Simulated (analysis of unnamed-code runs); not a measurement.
# Levels of V_H in a monolayer of MgH₂O₂

An H vacancy (V_H) in a single layer of MgH₂O₂, cut from the P3̄m1 crystal, in a cell of 80 atoms before the defect (LDA). None of the levels drawn is filled.

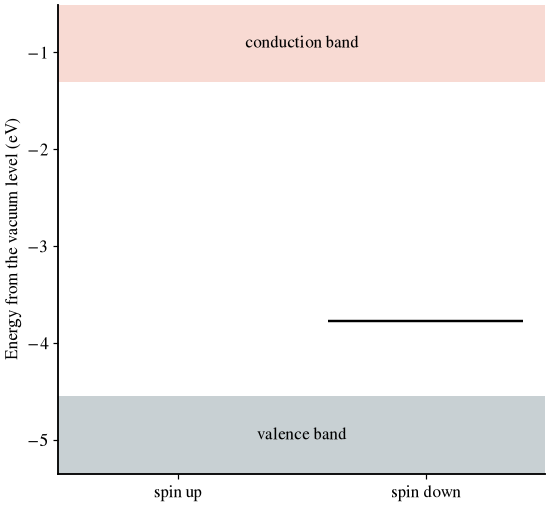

The host's gap runs from 4.55 to 1.31 eV below the vacuum, so it is 3.24 eV wide. LDA makes the gap too small as a rule. More than 0.15 eV from its edges the defect has no filled level, and one empty one, 0.78 eV (spin down) above the valence edge. The neutral defect costs 3.50 eV if H is exchanged with the pure element, which is one end of the range of conditions. Only a total moment of 1 μB was run, so a state with another moment may lie lower. One more level (one filled) lies closer to the band edges and is left out, since in such a cell it can't be told from the host's. The layer was cut from the bulk crystal; whether it can stand alone isn't tested. These are one-particle levels of the neutral defect at the zone centre; they show where charge could go, not at which Fermi level the charge changes.

Values given without a source come from calculations.

Wall times in the study that this comes from, which may hold more runs than are used here (cutoff 420 eV), all on 4 threads of Arm Neoverse V1, shared host:

| run | level | formula | atoms | k-mesh | wall time |
| --- | --- | --- | --- | --- | --- |
| cell relaxation | LDA | MgH2O2 | 5 | 12×12×1 | 9.2 s |
| SCF | LDA | MgH2O2 | 80 | 1×1×1 | 9.9 s |
| relaxation of atoms | LDA | MgH2O2 | 80 | 1×1×1 | 50 s |
| SCF and bands | LDA | MgH2O2 | 5 | 4×4×1 | 2.4 s |
| relaxation of atoms | LDA, spin-polarised | Mg16H31O32 | 79 | 1×1×1 | 7.5 min |
| SCF | LDA, spin-polarised | Mg16H31O32 | 79 | 1×1×1 | 2.3 min |
